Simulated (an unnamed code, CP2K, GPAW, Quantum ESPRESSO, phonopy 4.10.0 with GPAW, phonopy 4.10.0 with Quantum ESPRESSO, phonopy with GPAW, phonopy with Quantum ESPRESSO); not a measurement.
## N (P6_3/mmc): bases and programs for finite displacements

Wanted: supercells of N (P6_3/mmc) of one size, with several sources of forces.

Method: DFT LDA, scalar-relativistic, plane waves, JTH PAW pseudopotentials (first level), in Quantum ESPRESSO 7.5.

### Step 1. The starting structure

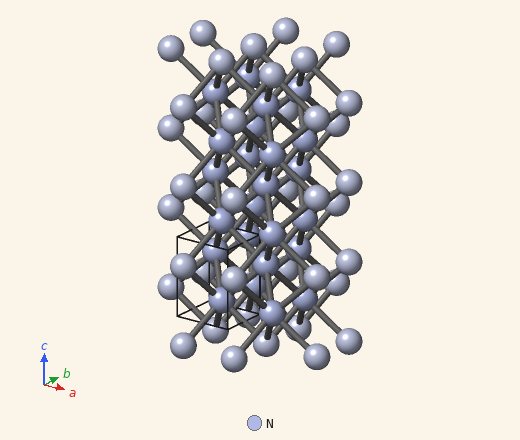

Start, viewed slightly off an axis; nitrogen light blue. 2×2×3 cells are drawn. Some periodic images of atoms are drawn too.

### Step 2. A probe with smearing

A cheap run with smearing and empty bands tells whether the crystal has a gap, which sets the smearing width and the k meshes later on.

This step: DFT LDA, scalar-relativistic, plane waves, PAW; PAW set soft_1 (unnamed code).

File input.yaml:

```yaml
crystal:
  lattice:
    - [2.51947379, 0.0, 0.0]
    - [-1.25973689, 2.18192831, 0.0]
    - [0.0, 0.0, 2.446002]
  atoms:
    - { symbol: "N", position: [0.66666667, 0.33333333, 0.25] }
    - { symbol: "N", position: [0.33333333, 0.66666667, 0.75] }
kpoints:
  mp_grid: { grid: [9, 9, 8] }
hamiltonian:
  xc: lda
  pseudopotentials: { kind: paw, paw: { folder: soft_1 }, xc_functional: pbe }
scf:
  occupations: { method: gaussian, width: 0.1 }
output:
  forces: true
  stress: true
  eigenvalues: true
```

Launch:

```
$ dft run input.yaml --threads 4 --pin off --max-ram 9216MiB --backend cpu --events-out ev --progress --plain --runs-dir out
```

Numbers of over 12 decimals in the logs are rounded to 6 here.

Log:

```text
Engine: dft, aarch64-unknown-linux-gnu
Pseudopotentials: kind: paw
Pseudopotential: N, paw, valence charge 5, recommended cutoff 420 eV (normal), soft_1/N.paw
Functional definition: SPW92
  exchange = slater_x
  correlation = pw_c
Crystal: 2 atoms, lattice volume = 13.446 Å³
Basis set: ecut = 420 eV, 255 PW (Γ)
Bands: 9, of which v1, the nominal top of the filled ones, is band 5 counted from 1 (4 counted from 0)
Symmetry: 24 space group operations
Space group: P63/mmc (ITA 194), of the structure as read, at distance tolerance 2.4e-5 Å
k-points: 60 of 648
Non-local potential: N, projectors of the file, l = 0: 2, l = 1: 2, l = 2: 1
PAW form: soft (Blöchl's): semilocal exchange-correlation on the pseudo side does not see the compensation charge
PAW frozen core: N, regenerated for the run's functional, and the local potential with it (the file was generated under x = pbe(κ = 0.804, μ = 0.219515), c = pbe(β = 0.066725))
[...]
E_core_change = 0.160088  (= ΣΔE_core)
  E_smearing   = -0.004406  (= −TS)
  E_closure    = -0.000000  (closes the sum)
  Σ components = -740.843923   (vs F -740.843923, Δ=0.00e0)
--- Forces (eV/Å), atoms counted from 1 ---
  atom   1  N     -0.00000000     0.00000000     0.00000000
  atom   2  N      0.00000000    -0.00000000    -0.00000000
  max |Σ_I F_I| component: 0.00e0 eV/Å
--- Stress (GPa, compression-positive) ---
       -3.948305      -0.000000       0.000000
       -0.000000      -3.948305       0.000000
        0.000000       0.000000     -15.818402
  P = ⅓ Tr σ = -7.9050 GPa (-79.050 kbar)
--- Band table (eV; the first three rows and the last of 60) ---
  k-point 0: bands = ["-11.9402", "4.6468", "5.1618", "7.6298", "7.6298", "12.7844", "12.7844", "16.0659", "24.3428"]
  k-point 1: bands = ["-11.6233", "1.8841", "7.3590", "7.8527", "7.8527", "12.6777", "12.6777", "15.7181", "25.5307"]
  k-point 2: bands = ["-10.6777", "-1.3121", "8.4916", "8.4916", "9.1934", "12.3022", "12.3022", "14.7864", "28.4979"]
  k-point 59: bands = ["-2.2406", "-2.2406", "1.4417", "1.4417", "6.0589", "6.0589", "15.9495", "15.9495", "30.3002"]
[key lines of the parts left out:]
SCF converged after 6 iterations
Free energy (F): -740.843923 eV
Fermi energy:    9.978527 eV
```

It took 0.76 s on 4 threads of Arm Neoverse V2, shared host; peak memory 0.22 GiB.

Numbers from this step:

```
pressure          : -7.905 GPa
volume per atom   : 6.723 Å³
gap on the k-mesh : 0 eV
```

No gap opens on this mesh, so smearing is kept; the start stands at -7.9 GPa.

### Step 3. The level's own cell, Quantum ESPRESSO LDA

A level has its own equilibrium cell, which is sought here; levels that aren't relaxed below take the first one's cell. Plane waves with JTH PAW potentials: the basis doesn't move with the atoms and converges with the cutoff.

This step: DFT LDA, scalar-relativistic, plane waves, JTH PAW pseudopotentials (Quantum ESPRESSO 7.5).

File relax.py:

```python
import os
import numpy as np
from ase.io import read, write
from ase.calculators.espresso import Espresso, EspressoProfile
from ase.constraints import FixSymmetry
from ase.optimize import BFGS
from ase.filters import FrechetCellFilter

def calculator(label):
    return Espresso(profile=EspressoProfile(command='mpirun -n 4 pw.x -nk 4', pseudo_dir=os.path.abspath('pseudo')), directory=label,
                    pseudopotentials={'N': 'N.upf'}, kpts=(18, 18, 18),
                    input_data=dict(ecutwfc=68.0, ecutrho=340.0, occupations='smearing', smearing='fd', degauss=0.00735, conv_thr=1e-10,
                                    mixing_beta=0.7, electron_maxstep=200, tprnfor=True, tstress=True))

atoms = read('POSCAR')
atoms.set_constraint(FixSymmetry(atoms, symprec=1e-3))
atoms.calc = calculator('relax')
opt = BFGS(FrechetCellFilter(atoms), trajectory='relax.traj')
if not opt.run(fmax=0.002, steps=80):
    raise RuntimeError('relaxation not converged')
print('cell', atoms.cell.cellpar().round(4), 'volume per atom', round(atoms.get_volume() / len(atoms), 4))
```

File POSCAR:

```
N 
 1.0000000000000000
     2.5194737900000002    0.0000000000000000    0.0000000000000000
    -1.2597368900000001    2.1819283100000000    0.0000000000000000
     0.0000000000000000    0.0000000000000000    2.4460020000000000
 N  
   2
Direct
  0.6666666699999999  0.3333333300000000  0.2500000000000000
  0.3333333299999999  0.6666666700000000  0.7500000000000000
```

Launch:

```
$ python relax.py
```

Log:

```text
[clock times left out]
Step          Energy          fmax
BFGS:    0     -739.845942        0.713707
BFGS:    1     -739.852592        0.534817
BFGS:    2     -739.860777        0.056149
BFGS:    3     -739.860906        0.047603
BFGS:    4     -739.860993        0.016938
BFGS:    5     -739.860957        0.007581
BFGS:    6     -739.860941        0.001122
cell [  2.5017   2.5017   2.398   90.      90.     120.    ] volume per atom 6.4985
```

Step by step:

```tsv
step	energy less that of the first step (eV)	volume (Å³)
1	0.0000	13.45
2	-0.0066	13.35
3	-0.0148	13.04
4	-0.0150	13.04
5	-0.0151	13.02
6	-0.0150	13.00
7	-0.0150	13.00
```

```tsv
conventional cell, symmetrised	before	after	change
a (Å)	2.519	2.502	-0.7 %
b (Å)	2.519	2.502	-0.7 %
c (Å)	2.446	2.398	-2.0 %
volume (Å³/atom)	6.72	6.50	-3.3 %
```

The relaxed structure:

```xyz
2
Lattice="2.5017 0.0000 0.0000 -1.2508 2.1665 0.0000 0.0000 0.0000 2.3980" Properties=species:S:1:pos:R:3 pbc="T T T"
N     1.2508    0.7222    0.5995
N     0.0000    1.4443    1.7985
```

Worked out from the results:

| Item | Value |
| --- | --- |
| volume per atom | 6.499 Å³ |

The cutoff is raised for this step, since the stress converges more slowly than the forces and a low one would shrink the cell.

### Step 4. Displaced cells, Quantum ESPRESSO LDA (own cell)

Moving one atom of a 2×2×2 supercell by 0.01 Å and reading all forces gives a row of force constants; symmetry keeps the number of cells small.

File forces.py:

```python
import os
import numpy as np
from ase.io import read, write
from ase.calculators.espresso import Espresso, EspressoProfile
from glob import glob

def calculator(label):
    return Espresso(profile=EspressoProfile(command='mpirun -n 4 pw.x -nk 4', pseudo_dir=os.path.abspath('pseudo')), directory=label,
                    pseudopotentials={'N': 'N.upf'}, kpts=(8, 8, 8),
                    input_data=dict(ecutwfc=50.0, ecutrho=250.0, occupations='smearing', smearing='fd', degauss=0.00735, conv_thr=1e-10,
                                    mixing_beta=0.7, electron_maxstep=200, tprnfor=True, tstress=False))

forces = []
for name in sorted(glob('POSCAR-*')):
    atoms = read(name, format='vasp')
    atoms.calc = calculator(name.replace('POSCAR', 'disp'))
    forces.append(atoms.get_forces())
    print(name, 'energy', round(atoms.get_potential_energy(), 6), 'eV  largest force', round(float(abs(forces[-1]).max()), 5), 'eV/A', flush=True)
np.save('forces.npy', np.array(forces))
```

File POSCAR:

```
N 
 1.0000000000000000
     2.5016851795204889    0.0000000000000000    0.0000000000000000
    -1.2508425897602444    2.1665229177357772    0.0000000000000000
     0.0000000000000000    0.0000000000000000    2.3979890000000004
 N  
   2
Direct
  0.6666666666666665  0.3333333333333333  0.2500000000000000
  0.3333333333333333  0.6666666666666665  0.7500000000000000
```

File displace.py:

```python
import phonopy
from phonopy.interface.calculator import read_crystal_structure, write_supercells_with_displacements

cell, info = read_crystal_structure('POSCAR', interface_mode='vasp')
ph = phonopy.Phonopy(cell, supercell_matrix=[2, 2, 2], primitive_matrix='P')
ph.generate_displacements(distance=0.01)
write_supercells_with_displacements('vasp', ph.supercell, ph.supercells_with_displacements)
ph.save('phonopy_disp.yaml')
print(len(ph.supercells_with_displacements), 'displaced supercells of', len(ph.supercell), 'atoms')
```

Launch:

```
$ python displace.py
$ python forces.py
```

Log:

```text
POSCAR-001 energy -5918.799123 eV  largest force 0.06984 eV/A
```

The largest force component is 0.070 eV/Å. The forces are taken at 50 Ry, well under the cutoff of the relaxation, so they carry a larger basis error.

### Step 5. From forces to phonons, Quantum ESPRESSO LDA (own cell)

Forces over shifts give the constants, symmetry fills in the rest, and the drift of the forces is removed so that the acoustic modes vanish at Γ. Only wavevectors that fit the supercell are exact.

File phonons.py:

```python
import numpy as np
import phonopy

ph = phonopy.load('phonopy_disp.yaml', produce_fc=False, is_nac=False)
f = np.load('forces.npy')
ph.forces = f - f.mean(axis=1, keepdims=True)
ph.produce_force_constants()
ph.symmetrize_force_constants()
ph.run_mesh([2, 2, 2], is_gamma_center=True)
for q, w, x in zip(ph.mesh.qpoints, ph.mesh.weights, ph.mesh.frequencies):
    print('q', np.round(q, 4), 'weight', w, 'THz', np.round(x, 3))
ph.run_mesh([15, 15, 15], is_gamma_center=True)
ph.run_thermal_properties(temperatures=[100, 300], cutoff_frequency=0.05)
for t, F, S, C in zip(*ph.thermal_properties.thermal_properties):
    print(f'T {t:.0f} K  F {F:.3f} kJ/mol  S {S:.3f} J/K/mol  Cv {C:.3f} J/K/mol')
```

Launch:

```
$ python phonons.py
```

Log:

```text
q [0. 0. 0.] weight 1 THz [-34.562 -13.443 -13.443  -0.      0.      0.   ]
q [-0.5  0.   0. ] weight 3 THz [-20.753 -18.298  -8.309   9.795  13.698  17.842]
q [ 0.   0.  -0.5] weight 1 THz [-8.027 -8.027 -8.027 -8.027 20.787 20.787]
q [-0.5  0.  -0.5] weight 3 THz [-19.522 -19.522  -2.206  -2.206  16.533  16.533]
T 100 K  F 6.784 kJ/mol  S 2.557 J/K/mol  Cv 4.739 J/K/mol
T 300 K  F 5.133 kJ/mol  S 14.154 J/K/mol  Cv 16.838 J/K/mol
```

Worked out from the results:

| Item | Value |
| --- | --- |
| share of modes beyond 3i cm⁻¹ on the dense interpolated mesh | 0.5307 |
| lowest frequency on the path | -1153 cm⁻¹ |
| highest optical zone-centre mode (no LO-TO term) | -448.4 cm⁻¹ |
| lowest optical zone-centre mode | -1153 cm⁻¹ |
| lowest mode on the q mesh (acoustic ones at the zone centre apart) | -1153 cm⁻¹ |

No LO-TO term; unit eigenvectors of the mass-weighted matrix. Modes at Γ (negative means imaginary):

```tsv
mode	frequency (cm⁻¹)
1	-1152.9
2	-448.4
3	-448.4
4	0.0
5	0.0
6	0.0
```

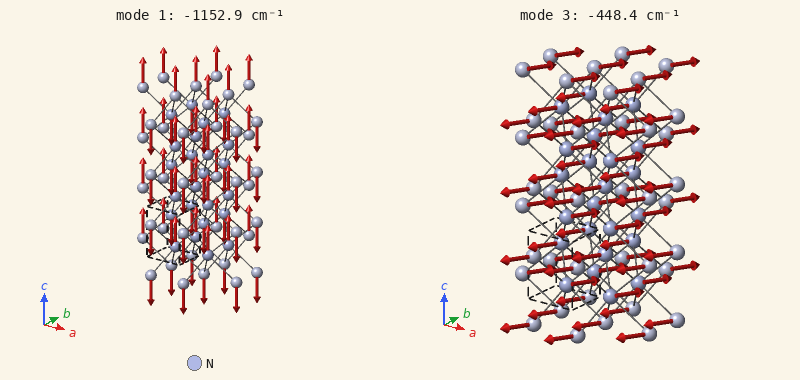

Displacement patterns of modes 1 and 3 at Γ; arrows are exaggerated. 2×2×3 cells are drawn. Some periodic images of atoms are drawn too.

Frequencies (cm⁻¹) at each irreducible wavevector; negative means imaginary. Frequencies by wavevector:

```tsv
q (fractions)	star	mode 1	mode 2	mode 3	mode 4	mode 5	mode 6
0 0 0	1	-1153	-448.4	-448.4	0	0	0
-0.5 0 0	3	-692.2	-610.3	-277.2	326.7	456.9	595.1
0 0 -0.5	1	-267.8	-267.8	-267.8	-267.8	693.4	693.4
-0.5 0 -0.5	3	-651.2	-651.2	-73.58	-73.58	551.5	551.5
```

Phonopy, no LO-TO term. Phonon branches along the path, in cm⁻¹:

```tsv
point	branch 1	branch 2	branch 3	branch 4	branch 5	branch 6
Γ	-1153	-448	-448	0	0	0
M	-692	-610	-277	327	457	595
K	-479	-479	-372	310	310	575
Γ	-1153	-448	-448	0	0	0
A	-268	-268	-268	-268	693	693
L	-651	-651	-74	-74	552	552
H	-703	-703	125	125	543	543
A	-268	-268	-268	-268	693	693
jump to L	-651	-651	-74	-74	552	552
M	-692	-610	-277	327	457	595
jump to H	-703	-703	125	125	543	543
K	-479	-479	-372	310	310	575
```

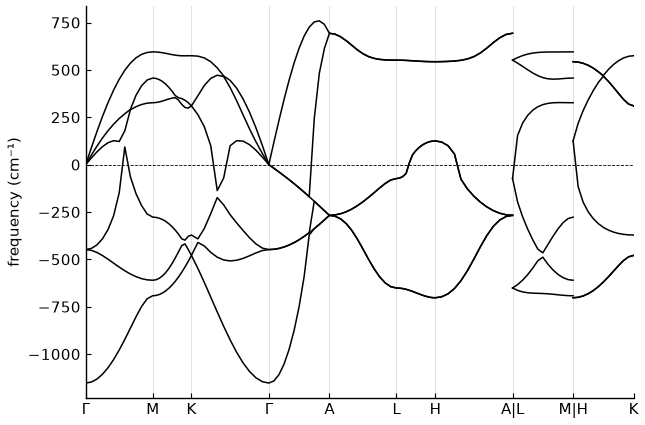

Phonon branches along the path.

The thermal lines of the log leave the imaginary modes out and are not taken as results.

The lowest mode on the 2×2×2 mesh, acoustic ones at Γ apart, is imaginary, 1153i cm⁻¹.

### Step 6. Relaxing the cell, CP2K LDA DZVP-MOLOPT-SR-GTH

A level has its own equilibrium cell, which is sought here; levels that aren't relaxed below take the first one's cell. Gaussian orbitals (DZVP-MOLOPT-SR-GTH) carry the states and a plane-wave grid the density; both limit the forces.

This step: DFT LDA, Gaussian and plane waves, DZVP-MOLOPT-SR-GTH basis, GTH pseudopotentials (CP2K 2026.2).

File relax.py:

```python
import os
import numpy as np
from ase.io import read, write
from ase.units import Rydberg
from ase.calculators.cp2k import CP2K
from ase.constraints import FixSymmetry
from ase.optimize import BFGS
from ase.filters import FrechetCellFilter

INP = '''&FORCE_EVAL
 &DFT
  &XC
   &XC_FUNCTIONAL PADE
   &END
  &END
  &MGRID
   REL_CUTOFF 60
  &END
  &QS
   EPS_DEFAULT 1E-12
  &END
  &KPOINTS
   SCHEME MONKHORST-PACK 22 22 18
   GAMMA_CENTERED T
  &END
  &SCF
   EPS_SCF 2E-8
   SCF_GUESS ATOMIC
   ADDED_MOS 8
   &DIAGONALIZATION
   &END
   &MIXING
    METHOD BROYDEN_MIXING
    ALPHA 0.2
    NBUFFER 10
   &END
   &SMEAR
    METHOD FERMI_DIRAC
    ELECTRONIC_TEMPERATURE 1160
   &END
  &END
 &END
&END'''

def calculator(label):
    return CP2K(command='mpirun -n 4 cp2k.psmp -s', label=label, xc=None, basis_set='DZVP-MOLOPT-SR-GTH', basis_set_file='BASIS_MOLOPT',
                potential_file='GTH_POTENTIALS', pseudo_potential='GTH-PADE', cutoff=1200 * Rydberg, max_scf=200,
                stress_tensor=True, print_level='MEDIUM', inp=INP)

atoms = read('POSCAR')
atoms.set_constraint(FixSymmetry(atoms, symprec=1e-3))
atoms.calc = calculator('relax')
opt = BFGS(FrechetCellFilter(atoms), trajectory='relax.traj')
if not opt.run(fmax=0.002, steps=80):
    raise RuntimeError('relaxation not converged')
print('cell', atoms.cell.cellpar().round(4), 'volume per atom', round(atoms.get_volume() / len(atoms), 4))
```

POSCAR is that of step 4.

Launch:

```
$ python relax.py
```

Log:

```text

```

The run was cut off at its time limit.

The time allotted to this level ran out, so this level gives no phonons.

### Step 7. Displaced cells, GPAW LDA

A uniform real-space grid takes the place of plane waves; its spacing sets the accuracy.

This step: DFT LDA, scalar-relativistic, real-space grid, GPAW PAW setups (GPAW 26.7.0).

File forces.py:

```python
import os
import numpy as np
from ase.io import read, write
from gpaw import GPAW, FermiDirac
from glob import glob
from ase.parallel import parprint, world

def calculator(label):
    return GPAW(mode='fd', h=0.14, xc='LDA', kpts={'size': (9, 9, 8), 'gamma': True}, occupations=FermiDirac(0.1),
                convergence={'forces': 1e-4, 'density': 1e-6}, maxiter=200, txt=label + '.txt')

forces = []
for name in sorted(glob('POSCAR-*')):
    atoms = read(name, format='vasp')
    atoms.calc = calculator(name.replace('POSCAR', 'disp'))
    forces.append(atoms.get_forces())
    parprint(name, 'energy', round(atoms.get_potential_energy(), 6), 'eV  largest force', round(float(abs(forces[-1]).max()), 5), 'eV/A', flush=True)
if world.rank == 0:
    np.save('forces.npy', np.array(forces))
```

POSCAR is that of step 6.

displace.py is that of step 4.

Launch:

```
$ python displace.py
$ mpirun -n 4 gpaw python forces.py
```

Log:

```text
signal 9 (Killed).
```

The job ended (4 MPI ranks).

The run ended with an error: “signal 9 (Killed)”.

The program stopped before it gave forces, so this level gives no phonons.

### Step 8. Displaced cells, GPAW LDA dzp

Atomic orbitals (dzp) on a grid make a smaller and less complete basis than plane waves.

This step: DFT LDA, scalar-relativistic, numerical atomic orbitals (dzp), GPAW PAW setups (GPAW 26.7.0).

forces.py, as its differences from that of step 7:

```diff
@@ -8,4 +8,4 @@
 def calculator(label):
-    return GPAW(mode='fd', h=0.14, xc='LDA', kpts={'size': (9, 9, 8), 'gamma': True}, occupations=FermiDirac(0.1),
-                convergence={'forces': 1e-4, 'density': 1e-6}, maxiter=200, txt=label + '.txt')
+    return GPAW(mode='lcao', basis='dzp', h=0.14, xc='LDA', kpts={'size': (9, 9, 8), 'gamma': True},
+                occupations=FermiDirac(0.1), convergence={'density': 1e-7}, maxiter=200, txt=label + '.txt')
```

POSCAR is that of step 7.

displace.py is that of step 7.

Log:

```text
POSCAR-001 energy -89.496588 eV  largest force 0.07224 eV/A
```

Worked out from the results:

```
net force left over, by displaced cell : 0.01707 eV/Å
```

The largest force component is 0.072 eV/Å. The forces don't sum to zero: up to 0.017 eV/Å is left over, a ripple of the grid that the frequencies inherit.

### Step 9. From forces to phonons, GPAW LDA dzp

phonons.py is that of step 5.

Launch:

```
$ python phonons.py
```

Log:

```text
q [0. 0. 0.] weight 1 THz [-34.238  -9.913  -9.913  -0.     -0.      0.   ]
q [-0.5  0.   0. ] weight 3 THz [-20.358 -18.895  -7.153   7.292  12.996  16.882]
q [ 0.   0.  -0.5] weight 1 THz [-9.995 -9.995 -9.995 -9.995 21.525 21.525]
q [-0.5  0.  -0.5] weight 3 THz [-18.967 -18.967  -6.033  -6.033  15.968  15.968]
T 100 K  F 6.166 kJ/mol  S 2.761 J/K/mol  Cv 4.810 J/K/mol
T 300 K  F 4.494 kJ/mol  S 14.049 J/K/mol  Cv 16.069 J/K/mol
```

Numbers from this step:

```yaml
share_of_modes_beyond_3i_cm_minus1_on_the_dense_interpolated_mesh: 0.5595
lowest_frequency_on_the_path: -1142 cm⁻¹
highest_optical_zone_centre_mode_no_lo_to_term: -330.6 cm⁻¹
lowest_optical_zone_centre_mode: -1142 cm⁻¹
lowest_mode_on_the_q_mesh_acoustic_ones_at_the_zone_centre_apart: -1142 cm⁻¹
```

(Continued in part 2 of 2.)

[Host names and launcher messages were left out of these logs when they were recorded.]

[Logs are printed without paths, hosts, clocks, repeated set-up lines and the standing remarks that a program may print on its own settings, such as how far it seeks lower states.]

[Hosts, paths, dates, database ids (printed as entryN), source tags and the programs' standing remarks are cut or masked in the printed files.]
